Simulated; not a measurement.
```
Ti Al
1.0
     2.81826    0.00000    0.00000
     0.00000    2.81826    0.00000
     0.00000    0.00000    4.03186
Ti Al
1 1
Direct
  0.00000 0.00000 0.00000
  0.50000 0.50000 0.50000
```

Space group P4/mmm.

All numbers below come from Kohn-Sham DFT of a periodic cell, PBE, built-in PAW.

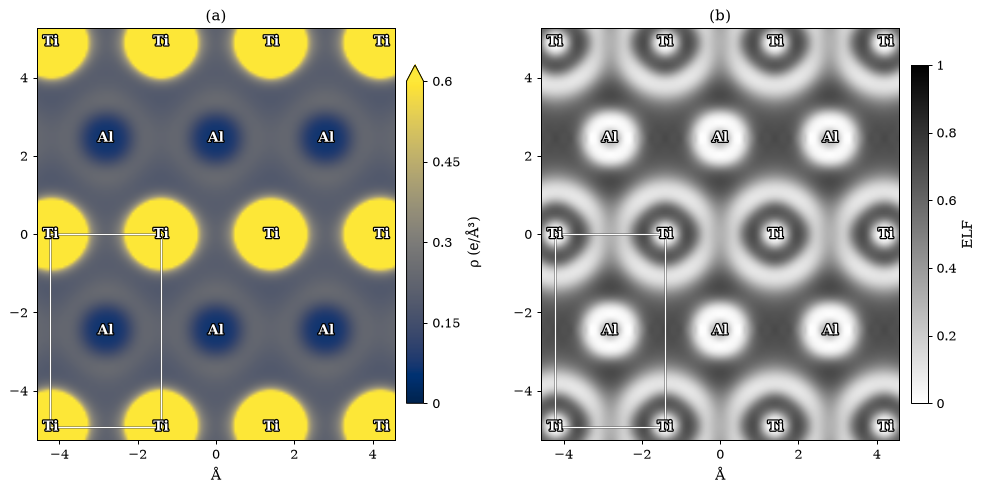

TiAl. (a) valence charge density (pseudo); (b) ELF on the (101) plane of the conventional cell.

Core electrons are frozen (PAW), and the valence fields are smoothed inside the atomic spheres.

Describe what can be read from this map.

- The section cuts through Ti and Al sites.
- Al–Al (2.82 Å): ρ at the midpoint is about 0.23 e/Å³; the ELF peaks at about 0.70 between the atoms.
- Ti–Ti (2.82 Å): ρ is about 0.23 e/Å³ halfway; the ELF is about 0.30 at the midpoint.
- Ti–Al (2.83 Å): ρ is about 0.2 e/Å³ halfway; the ELF is about 0.35 at the midpoint.
- Between the atoms the lowest density in this plane is 0.19 e/Å³.
- The features right at Ti lie inside the PAW spheres, where the map follows smoothed inner orbitals and isn't to be read closely.

Does the calculation make it a metal, or give it a gap?

It is metallic or semimetallic at this level of theory: no gap opens.

Cost: the PBE single point behind this (2 atoms in its input) took 1 s of wall time on 2 threads of Arm Neoverse V1, with a peak memory of 0.3 GiB. The command was `dft run input.yaml --threads 2 --pin off --max-ram 5120MiB --backend cpu --events-out ev --progress --plain --runs-dir out`. The host was shared, so the time is rough. The program was a development build.
